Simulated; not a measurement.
# Au (Fm-3m, 1 atom in the cell): phonons and vibrational spectra

Wanted: phonon frequencies of Au (Fm-3m, 1 atom in the cell) and what follows from them.

Program: an electronic-structure code. Level of theory: DFT PBEsol, scalar-relativistic, plane waves, PAW. Results are calculated unless marked as measured.

The database entry behind the starting cell differs from later determinations by our own check (0.1 to 0.3 % short, probably kX units), so it need not match the best structure at ambient conditions.

## 1. Starting point

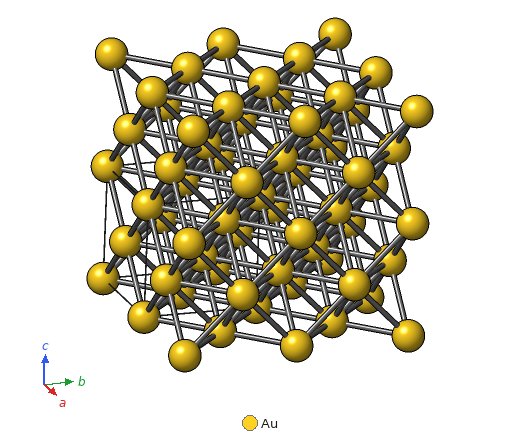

Start, viewed slightly off an axis; gold yellow. 2×2×2 cells are drawn. This picture shows the conventional cell, with its axes. Some periodic images of atoms are drawn too.

## 2. Relaxation

Harmonic phonons are second derivatives at a point where the forces vanish, and they are wanted at zero stress, so atoms and cell are relaxed first.

File input.yaml:

```yaml
crystal:
  lattice:
    - [0.0, 2.035, 2.035]
    - [2.035, 0.0, 2.035]
    - [2.035, 2.035, 0.0]
  atoms:
    - { symbol: Au, position: [0.0, 0.0, 0.0] }
kpoints:
  mp_grid: { grid: [22, 22, 22] }
hamiltonian:
  xc: pbesol
scf:
  occupations: { method: gaussian, width: 0.1 }
output:
  forces: true
  stress: true
  eigenvalues: true
relax:
  adjacent_minimum: "off"
  f_tol: 0.005
  max_steps: 80
  cell: { stress_tol: 0.05 }
```

Started as:

```
dft run input.yaml --threads 4 --pin off --max-ram 7168MiB --backend cpu --events-out ev --progress --plain --runs-dir out
```

Numbers of over 12 decimals in the logs are rounded to 6 here.

The log of the run:

```text
Engine: dft, aarch64-unknown-linux-gnu
Pseudopotentials: kind: paw
Pseudopotential: Au, paw, valence charge 19, recommended cutoff 420 eV (normal), Au.paw
Functional definition: PBEsol
  exchange = pbesol_x
  correlation = pbesol_c
Crystal: 1 atoms, lattice volume = 16.855 Å³
Basis set: ecut = 420 eV, 331 PW (Γ), exchange–correlation on 40×40×40 points (8 copies of the dense FFT grid, shifted against one another)
Bands: 14, of which v1, the nominal top of the filled ones, is band 10 counted from 1 (9 counted from 0)
Symmetry: 48 space group operations
Space group: Fm-3m (ITA 225), of the structure as read, at distance tolerance 2.6e-5 Å
k-points: 328 of 10648
Non-local potential: Au, projectors of the file, l = 0: 3, l = 1: 2, l = 2: 2, l = 3: 1
PAW form: soft (Blöchl's): semilocal exchange-correlation on the pseudo side does not see the compensation charge
PAW frozen core: Au, regenerated for the run's functional, and the local potential with it (the file was generated under x = pbe(κ = 0.804, μ = 0.219515), c = pbe(β = 0.066725))
PAW one-centre angular grid: Au, 590 points (default); XC on 64 Gauss nodes
Initial density: superposition of atomic densities (neutral atoms: chi_scale 0, normalization atom), corrected by the library's trained network
Initial wavefunctions: pseudopotential atomic-orbital guess
Functional: x = pbesol(κ = 0.804, μ = 0.123457), c = pbesol(β = 0.046)
SCF iter   1: F=—  HF=-13007.101445 eV  |F-HF|=—  |Δ(HF+E_count)|=         —  Δρ=6.29e-3  dr2=6.14e-3  ethr=1.77e-3  ⟨swp⟩=4.7  Hψ=23108  notcnv=0
preconditioner: auto → none  [metal: Δε(μ)=0.062 eV  Ē_g=16.071 eV  σ=0.100 eV  W_gap=0.32  n_scr=8 (ndim 8)  ℏωp=30.0 eV  f_vac=0.000  D(μ)=0.28/eV (n_scr^D=0)  sad-step TF]
SCF iter   2: F=—  HF=-13007.100011 eV  |F-HF|=—  |Δ(HF+E_count)|=   1.43e-3  Δρ=2.76e-3  dr2=1.10e-3  ethr=3.23e-5  ⟨swp⟩=1.0  Hψ=7222  notcnv=0
SCF iter   3: F=—  HF=-13007.099708 eV  |F-HF|=—  |Δ(HF+E_count)|=   3.03e-4  Δρ=4.07e-4  dr2=1.08e-5  ethr=5.78e-6  ⟨swp⟩=2.1  Hψ=6076  notcnv=0
SCF iter   4: F=—  HF=-13007.099712 eV  |F-HF|=—  |Δ(HF+E_count)|=   4.12e-6  Δρ=4.25e-5  dr2=1.19e-7  ethr=5.68e-8  ⟨swp⟩=2.7  Hψ=7288  notcnv=0
iter 5 did not close the SCF: its close was put off for the readings that it lacked (scf_convergence_deferred on its scf_iter line)
SCF iter   5: F=-13007.099713 eV  HF=-13007.099713 eV  |F-HF|=5.46e-10  |Δ(HF+E_count)|=   1.39e-7  Δρ=3.43e-6  dr2=1.25e-9  ethr=6.27e-10  ⟨swp⟩=2.7  Hψ=7521  notcnv=0
SCF iter   6: F=-13007.099713 eV  HF=-13007.099713 eV  |F-HF|=3.46e-11  |Δ(HF+E_count)|=  3.27e-11  Δρ=5.69e-7  dr2=4.62e-11  ethr=6.56e-12  ⟨swp⟩=2.9  Hψ=14669  notcnv=0
SCF 1 converged in 6 iterations: F = -13007.099713 eV  dr2 = 4.62e-11
  greatest PAW one-centre occupation: 1.001 electrons in one spin orbital (limit 2), on the Au atom at site 0 (counted from 0), in its partial waves of l = 0
relax step   1: F+E_penalty+E_count = -13007.09971260 eV  Δ(F+E_penalty+E_count) = +0.000e0 eV  max|allowed force component| = 0.000e0 eV/Å  Δτ_max = 0.0000 Å  P = +1.696 GPa  Ω = 16.855 Å³  (6 SCF iters, dr2 threshold 1.00e-7 eV, accepted)
Crystal: 1 atoms, lattice volume = 17.310 Å³
Initial density: handed on by an earlier stage of this run
Initial wavefunctions: those handed on with the density
iter 1 solved again at ethr=2.87e-6 eV; its pass at ethr=3.10e-3 eV (dr2=5.45e-4 eV) is discarded
SCF iter   1: F=—  HF=-13007.097986 eV  |F-HF|=—  |Δ(HF+E_count)|=         —  Δρ=1.94e-3  dr2=6.75e-4  ethr=2.87e-6  ⟨swp⟩=1.9  Hψ=31533  notcnv=0
preconditioner: auto → none  [metal: Δε(μ)=0.035 eV  Ē_g=15.854 eV  σ=0.100 eV  W_gap=0.20  n_scr=8 (ndim 8)  ℏωp=29.6 eV  f_vac=0.000  D(μ)=0.29/eV (n_scr^D=0)]
SCF iter   2: F=—  HF=-13007.097809 eV  |F-HF|=—  |Δ(HF+E_count)|=   1.77e-4  Δρ=8.73e-4  dr2=5.59e-5  ethr=2.87e-6  ⟨swp⟩=2.0  Hψ=6272  notcnv=0
SCF iter   3: F=—  HF=-13007.097790 eV  |F-HF|=—  |Δ(HF+E_count)|=   1.91e-5  Δρ=3.41e-4  dr2=9.40e-6  ethr=2.94e-7  ⟨swp⟩=2.8  Hψ=7664  notcnv=0
SCF iter   4: F=—  HF=-13007.097788 eV  |F-HF|=—  |Δ(HF+E_count)|=   1.58e-6  Δρ=8.37e-5  dr2=4.99e-7  ethr=4.95e-8  ⟨swp⟩=1.0  Hψ=4592  notcnv=0
SCF iter   5: F=-13007.097788 eV  HF=-13007.097788 eV  |F-HF|=1.64e-10  |Δ(HF+E_count)|=   2.05e-8  Δρ=9.92e-6  dr2=6.00e-9  ethr=5.26e-10  ⟨swp⟩=4.0  Hψ=13804  notcnv=0
SCF 2 converged in 5 iterations: F = -13007.097788 eV  dr2 = 6.00e-9
relax step   2: F+E_penalty+E_count = -13007.09778813 eV  Δ(F+E_penalty+E_count) = +1.924e-3 eV  max|allowed force component| = 0.000e0 eV/Å  Δτ_max = 0.0000 Å  P = -2.819 GPa  Ω = 17.310 Å³  energy of the carried Pulay correction = -1.324e-4 eV  (5 SCF iters, dr2 threshold 1.00e-7 eV, rejected (line search))
Crystal: 1 atoms, lattice volume = 17.023 Å³
iter 1 solved again at ethr=1.49e-6 eV; its pass at ethr=3.10e-3 eV (dr2=2.82e-4 eV) is discarded
SCF iter   1: F=—  HF=-13007.100587 eV  |F-HF|=—  |Δ(HF+E_count)|=         —  Δρ=1.22e-3  dr2=2.61e-4  ethr=1.49e-6  ⟨swp⟩=1.8  Hψ=31528  notcnv=0
preconditioner: auto → none  [metal: Δε(μ)=0.011 eV  Ē_g=16.005 eV  σ=0.100 eV  W_gap=0.06  n_scr=8 (ndim 8)  ℏωp=29.8 eV  f_vac=0.000  D(μ)=0.29/eV (n_scr^D=0)]
SCF iter   2: F=—  HF=-13007.100519 eV  |F-HF|=—  |Δ(HF+E_count)|=   6.73e-5  Δρ=5.37e-4  dr2=2.06e-5  ethr=1.38e-6  ⟨swp⟩=2.0  Hψ=6202  notcnv=0
SCF iter   3: F=—  HF=-13007.100511 eV  |F-HF|=—  |Δ(HF+E_count)|=   8.75e-6  Δρ=2.10e-4  dr2=3.44e-6  ethr=1.09e-7  ⟨swp⟩=2.8  Hψ=7621  notcnv=0
SCF iter   4: F=—  HF=-13007.100508 eV  |F-HF|=—  |Δ(HF+E_count)|=   2.34e-6  Δρ=4.89e-5  dr2=1.64e-7  ethr=1.81e-8  ⟨swp⟩=1.0  Hψ=4592  notcnv=0
SCF iter   5: F=—  HF=-13007.100507 eV  |F-HF|=—  |Δ(HF+E_count)|=   1.58e-6  Δρ=5.37e-6  dr2=1.67e-9  ethr=8.63e-10  ⟨swp⟩=2.0  Hψ=4920  notcnv=0
SCF iter   6: F=—  HF=-13007.100507 eV  |F-HF|=—  |Δ(HF+E_count)|=  1.91e-10  Δρ=4.23e-7  dr2=1.16e-11  ethr=8.80e-12  ⟨swp⟩=2.0  Hψ=7601  notcnv=0
SCF iter   7: F=-13007.100507 eV  HF=-13007.100507 eV  |F-HF|=5.46e-12  |Δ(HF+E_count)|=  5.46e-12  Δρ=1.37e-8  dr2=1.61e-14  ethr=1.00e-12  ⟨swp⟩=4.3  Hψ=15442  notcnv=0
SCF 3 converged in 7 iterations: F = -13007.100507 eV  dr2 = 1.61e-14
relax step   3: F+E_penalty+E_count = -13007.10050664 eV  Δ(F+E_penalty+E_count) = -7.940e-4 eV  max|allowed force component| = 0.000e0 eV/Å  Δτ_max = 0.0000 Å  P = -0.070 GPa  Ω = 17.023 Å³  energy of the carried Pulay correction = -4.932e-5 eV  (7 SCF iters, accepted)
[...]
relax step   4: F+E_penalty+E_count = -13007.10051015 eV  Δ(F+E_penalty+E_count) = -3.512e-6 eV  max|allowed force component| = 0.000e0 eV/Å  Δτ_max = 0.0000 Å  P = +0.001 GPa  Ω = 17.016 Å³  energy of the carried Pulay correction = -4.730e-5 eV  (3 SCF iters, dr2 threshold 1.21e-8 eV, accepted)
Initial wavefunctions: pseudopotential atomic-orbital guess (no wavefunctions were taken with the density)
iter 1 solved again at ethr=1.25e-9 eV; its pass at ethr=3.10e-3 eV (dr2=2.38e-7 eV) is discarded
SCF iter   1: F=—  HF=-13007.100556 eV  |F-HF|=—  |Δ(HF+E_count)|=         —  Δρ=1.96e-5  dr2=1.09e-8  ethr=1.25e-9  ⟨swp⟩=4.3  Hψ=38608  notcnv=0
SCF iter   2: F=—  HF=-13007.100555 eV  |F-HF|=—  |Δ(HF+E_count)|=   7.00e-7  Δρ=9.57e-6  dr2=2.25e-9  ethr=5.73e-11  ⟨swp⟩=2.9  Hψ=7790  notcnv=0
SCF iter   3: F=—  HF=-13007.100556 eV  |F-HF|=—  |Δ(HF+E_count)|=   2.10e-9  Δρ=2.91e-6  dr2=4.99e-10  ethr=1.18e-11  ⟨swp⟩=2.4  Hψ=6209  notcnv=0
SCF iter   4: F=-13007.100556 eV  HF=-13007.100556 eV  |F-HF|=5.46e-12  |Δ(HF+E_count)|=  1.18e-10  Δρ=3.43e-7  dr2=6.37e-12  ethr=1.00e-12  ⟨swp⟩=4.0  Hψ=20221  notcnv=0
SCF 5 converged in 4 iterations: F = -13007.100556 eV  dr2 = 6.37e-12
relax step   5: F+E_penalty+E_count = -13007.10055550 eV  Δ(F+E_penalty+E_count) = -4.535e-5 eV  max|allowed force component| = 0.000e0 eV/Å  Δτ_max = 0.0000 Å  P = -0.002 GPa  Ω = 17.016 Å³  stress off target by 1.63e-3 GPa  SCF on the basis re-selected at this cell (its energy is not comparable with the rows above)  (4 SCF iters)
basis re-selected at this cell: Δ(F+E_penalty+E_count) = -4.535e-5 eV, ΔP = -0.002 GPa vs the last step (what re-selecting the basis moved, of the pressure what is left beyond the Pulay correction that the steps carried, after the strain that the cell walked since its last selection, with what the two solves' SCF thresholds leave and, on support functions, any second-order correction that the steps lacked; it is no measure of the basis error at this ecutwfc). This SCF's stress stands 1.63e-3 GPa from its target on what of the cell is left free (relax.cell.stress_tol is 5.00e-2 GPa) and its largest allowed force component is 0.00e0 eV/Å (relax.f_tol is 5.00e-3 eV/Å): [rest of the remark cut]
SCF converged after 4 iterations
Free energy (F): -13007.100556 eV
Harris-Foulkes:  -13007.100556 eV  (|F-HF|=5.46e-12)
Internal energy: -13007.099123 eV  (E = F + TS)
E sigma→0 (E₀):  -13007.099839 eV
Entropy (-TS):   -0.001433 eV (-1.433 meV/atom)
Fermi energy:    20.454845 eV
--- Per-component energies (eV) ---
  E_band       = -209.663364
  E_kinetic    = 604.661992
  E_local      = -1703.717877  (includes V_loc(G=0)·N_el)
  E_nonlocal   = 77.634467
  E_hartree    = 724.987932
  E_xc         = -226.616463
  E_vxc        = -274.654575  (∫ρ·V_xc dr)
  E_paw        = -9565.708320  (= ΣΔE_a)
  E_vpaw       = -363.564703  (= ΣTr[D̂ρ^β])
  E_aug_tail   = 0.001433  (compensation charges beyond the density's cutoff)
  E_ewald      = -2918.651766
  E_core_change = 0.309479  (= ΣΔE_core)
  E_smearing   = -0.001433  (= −TS)
  E_closure    = -0.000000  (closes the sum)
  Σ components = -13007.100556   (vs F -13007.100556, Δ=0.00e0)
--- Forces (eV/Å), atoms counted from 1 ---
  atom   1  Au    -0.00000000    -0.00000000    -0.00000000
  max |Σ_I F_I| component: 1.23e-32 eV/Å
--- Stress (GPa, compression-positive) ---
       -0.001628      -0.000000      -0.000000
       -0.000000      -0.001628      -0.000000
       -0.000000      -0.000000      -0.001628
  P = ⅓ Tr σ = -0.0016 GPa (-0.016 kbar)
--- Band table (eV; the first three rows and the last of 328) ---
  k-point 0: bands = [... 6 lower, 15.8023, 15.8023, 17.3419, 17.3419, 34.9043, 38.9100, 38.9100, 38.9100]
  k-point 1: bands = [... 6 lower, 15.8279, 15.8279, 17.3299, 17.3299, 34.9921, 38.4173, 38.9972, 38.9972]
  k-point 2: bands = [... 6 lower, 15.8982, 15.8982, 17.3012, 17.3012, 35.2218, 37.3030, 39.2493, 39.2493]
  k-point 327: bands = [... 6 lower, 15.6168, 17.2195, 18.8801, 25.2078, 26.1892, 27.3070, 29.9024, 42.4650]
--- Relaxed structure (4 steps of the walk, 3 accepted, 1 SCFs on fresh bases) ---
  F+E_penalty+E_count = -13007.10055550 eV   max|allowed force component| = 0.000e0 eV/Å   (the final SCF, on the basis selected at the relaxed cell)
  cell:  # Å, volume = 17.0161 Å³
    - [0, 2.041470, 2.041470]
    - [2.041470, 0, 2.041470]
    - [2.041470, 2.041470, 0]
  atoms:
    - { symbol: Au, position: [0.0, 0.0, 0.0] }
```

It took 4.4 s on 4 threads of Arm Neoverse V2, shared host; peak memory 0.37 GiB; 16 s of CPU time.

Step by step:

| step | energy less that of the first step (eV) | largest force component (eV/Å) | pressure (GPa) | volume (Å³) |
| --- | --- | --- | --- | --- |
| 1 | 0.0000 | 0.0000 | 1.70 | 16.85 |
| 2 | 0.0019 | 0.0000 | -2.82 | 17.31 |
| 3 | -0.0008 | 0.0000 | -0.07 | 17.02 |
| 4 | -0.0008 | 0.0000 | 0.00 | 17.02 |
| 5* | -0.0008 | 0.0000 | 0.00 | 17.02 |

Relaxation steps marked * repeat the geometry before them on a plane-wave basis chosen anew for their cell, so energy and pressure can jump there. Relaxation step 2 was tried and not accepted.

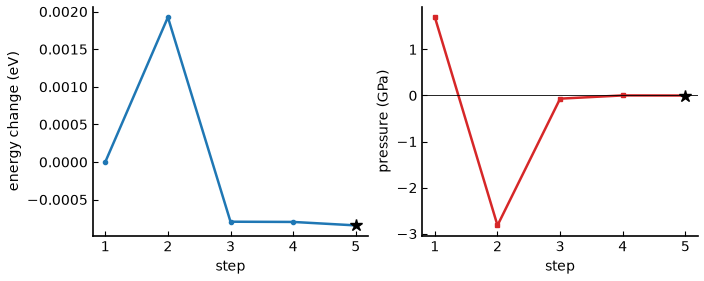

Energy and pressure along the relaxation. Stars mark steps on a basis chosen anew.

| conventional cell, symmetrised | before | after | change |
| --- | --- | --- | --- |
| a (Å) | 4.070 | 4.083 | +0.3 % |
| b (Å) | 4.070 | 4.083 | +0.3 % |
| c (Å) | 4.070 | 4.083 | +0.3 % |
| volume (Å³/atom) | 16.85 | 17.02 | +1.0 % |

Final coordinates:

```xyz
1
Lattice="0.0000 2.0415 2.0415 2.0415 0.0000 2.0415 2.0415 2.0415 0.0000" Properties=species:S:1:pos:R:3 pbc="T T T"
Au    0.0000    0.0000    0.0000
```

Numbers from this step:

- pressure: -0.001628 GPa
- volume per atom: 17.02 Å³
- gap on the k-mesh: 0 eV

In this step the volume went from 16.85 to 17.02 Å³/atom.

## 3. Tight relaxation

Phonons need a cell at rest on their own settings, so the relaxation is repeated with tight tolerances on forces and stress on the k mesh and occupations of the first response run.

File input.yaml:

```yaml
crystal:
  lattice:
    - [0.0, 2.0414700122, 2.0414700122]
    - [2.0414700122, 0.0, 2.0414700122]
    - [2.0414700122, 2.0414700122, 0.0]
  atoms:
    - { symbol: Au, position: [0.0, 0.0, 0.0] }
kpoints:
  mp_grid: { grid: [24, 24, 24] }
hamiltonian:
  xc: pbesol
scf:
  occupations: { method: methfessel_paxton, width: 0.2 }
output:
  forces: true
  stress: true
  eigenvalues: true
  write_density: true
  write_potential: true
  elf: true
  volumetric_format: npy
relax:
  adjacent_minimum: "off"
  f_tol: 0.001
  max_steps: 60
  cell: { stress_tol: 0.01 }
```

The log of the run:

```text
[...]
Crystal: 1 atoms, lattice volume = 17.016 Å³
Basis set: ecut = 420 eV, 331 PW (Γ), exchange–correlation on 40×40×40 points (8 copies of the dense FFT grid, shifted against one another)
Bands: 14, of which v1, the nominal top of the filled ones, is band 10 counted from 1 (9 counted from 0)
Symmetry: 48 space group operations
[...]
k-points: 413 of 13824
[...]
k-point 412: bands = [... 6 lower, 15.3201, 17.1803, 18.8804, 25.1907, 26.7565, 26.7565, 29.8953, 42.9712]
--- Relaxed structure (1 steps of the walk, 1 accepted, 1 SCFs on fresh bases) ---
[...]
cell:  # Å, volume = 17.0161 Å³
    - [0.0, 2.0414700122, 2.0414700122]
    - [2.0414700122, 0.0, 2.0414700122]
    - [2.0414700122, 2.0414700122, 0.0]
  atoms:
    - { symbol: Au, position: [0.0, 0.0, 0.0] }
[key lines of the parts left out:]
SCF converged after 5 iterations
Free energy (F): -13007.100120 eV
Fermi energy:    20.475319 eV
P = ⅓ Tr σ = -0.0094 GPa (-0.094 kbar)
```

Elapsed: 2.6 s, on 4 threads; peak memory 0.39 GiB.

Little changed from the start: no atom moved by 0.005 Å and no cell edge by 0.1 %.

Numbers from this step:

```yaml
pressure: -0.009350 GPa
```

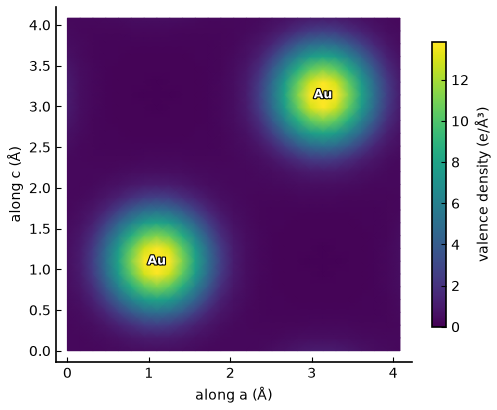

Valence density in the ac plane of the conventional cell at fractional y = 0.000, with atoms of Au within 0.2 Å of it. It is the smooth field of the valence electrons, not physical close to the nuclei. The map starts off the cell's origin, so that atoms lie inside it.

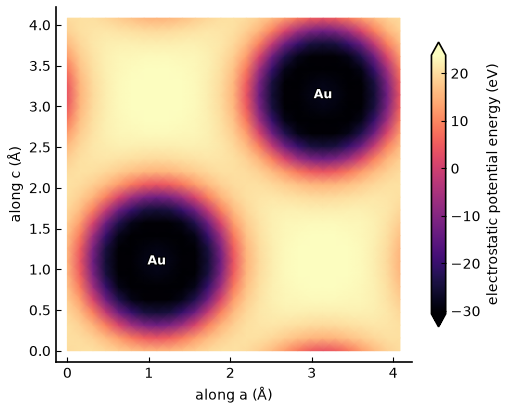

Electrostatic potential energy in the ac plane of the conventional cell at fractional y = 0.000, with atoms of Au within 0.2 Å of it. With pseudopotentials it is smooth inside the atoms' cores, unlike the true potential. The map starts off the cell's origin, so that atoms lie inside it.

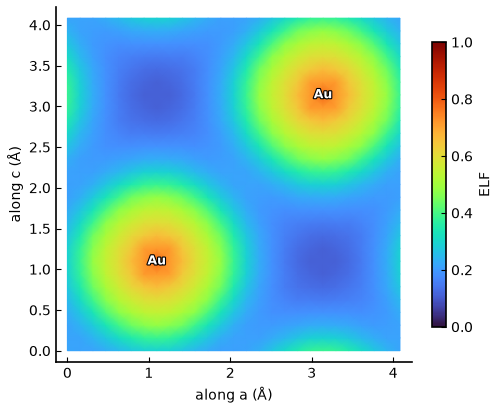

ELF in the ac plane of the conventional cell at fractional y = 0.000, with atoms of Au within 0.2 Å of it. It is the smooth field of the valence electrons, not physical close to the nuclei. The map starts off the cell's origin, so that atoms lie inside it.

The forces vanish by symmetry and the pressure is -0.009 GPa, within the tolerances set. The cell now holds 17.02 Å³/atom.

(Part 1 of 2 ends here.)

[Logs are printed without paths, hosts, clocks, repeated set-up lines and the standing remarks that a program may print on its own settings, such as how far it seeks lower states.]

[Hosts, paths, dates, database ids (printed as entryN), source tags and the programs' standing remarks are cut or masked in the printed files.]
